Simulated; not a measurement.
# Atoms in CdTe

CdTe, cubic, space group F4̄3m (No. 216); a = 6.564 Å. This is the relaxed structure, by HSE06.

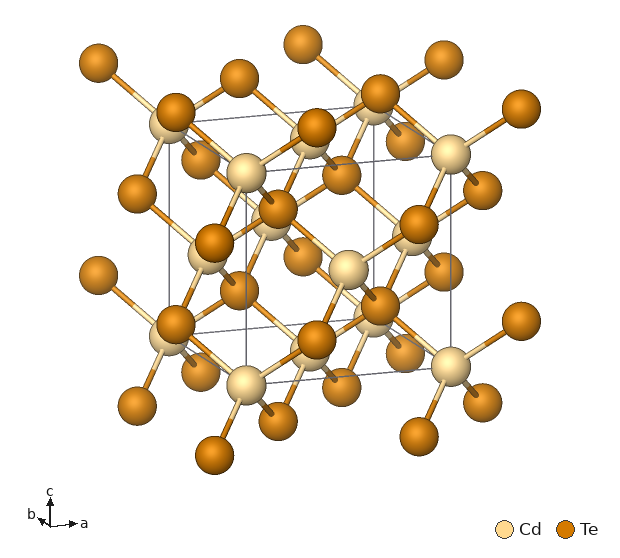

Thin lines mark the conventional cell. Atoms beyond the cell are drawn where they complete the neighbours of those inside.

**How many Te atoms surround each Cd, and how are they arranged?** Four Te, at the corners of a regular tetrahedron, 2.84 Å away.

**And seen from Te: to which atoms is it bound?** To four Cd.

**Which formula do these two numbers give?** Each Cd has 4 bonds to Te and each Te has 4 to Cd, so there is 4/4 = 1 Te for each Cd: CdTe.

The run (cell relaxation, HSE06, CdTe, 2 atoms, k-mesh 6×6×6, cutoff 420 eV) took 92 s on 4 threads of Arm Neoverse V1, shared host.
